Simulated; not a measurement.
# BN: what the fields show

```xyz
6
Lattice="2.4825 0.0000 0.0000 -1.2412 2.1499 0.0000 0.0000 0.0000 8.9447" Properties=species:S:1:pos:R:3 pbc="T T T"
B     0.0000    0.0000    0.0004
B     1.2412    0.7166    2.9819
B     0.0000    1.4333    5.9635
N     0.0000    0.0000    2.9731
N     1.2412    0.7166    5.9548
N     0.0000    1.4333    8.9363
```

Space group R3m; a structure from a database of computed crystals, not necessarily the ambient phase.

Level of theory: DFT LDA+D3(BJ), scalar-relativistic, plane waves, PAW.

In a PAW calculation such maps are meaningful between the atoms, not at the nuclei.

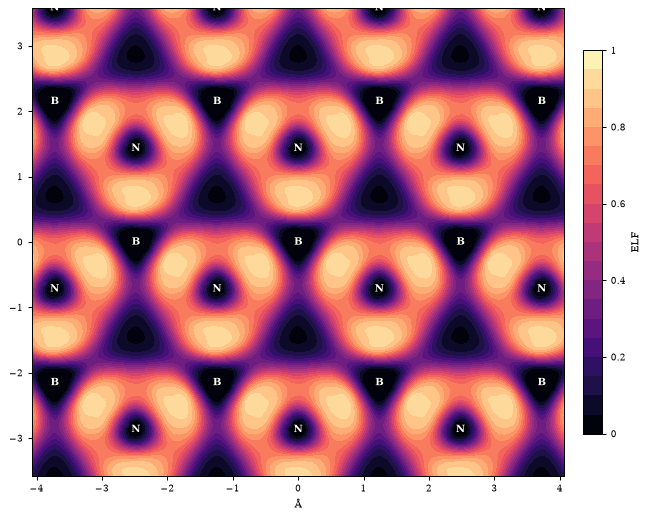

Figure 1. ELF on the (001) plane of the conventional cell.

Question: What do the fields say about this system?

Answer: The section cuts through B and N sites.
B–N (1.43 Å): the ELF peaks at about 0.95 between the atoms (a shared but strongly polarised pair).

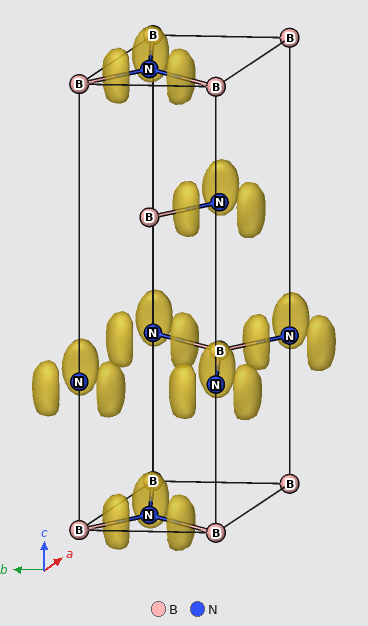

Figure 2. Isosurface of the ELF at 0.85 (yellow), seen at an oblique angle. Core shells and regions of very low density are left out. Sticks mark near contacts.

Question: Identify the bonds, lone pairs and shells in this picture.

Answer: The surface consists of nine regions between bonded B–N atoms (shared pairs), counted in one cell of 6 atoms. Regions shared between cells count once.

Question: Does the calculation give a band gap?

Answer: It is gapped, with a Kohn–Sham gap of 3.8 eV on the k-point mesh (the band edges may lie off the mesh, which would make the gap smaller).

Cost: the LDA+D3(BJ) cell relaxation behind this (2 atoms in its input) took 42 s (wall time) on one thread of AMD EPYC 7R43 (Zen 3), with a peak memory of 0.41 GiB. Command: `dft run input.yaml --threads 1 --pin off --max-ram 2048MiB --backend cpu --events-out ev --progress --plain --runs-dir out`. The host was shared, so the time is rough. The program was a development build.
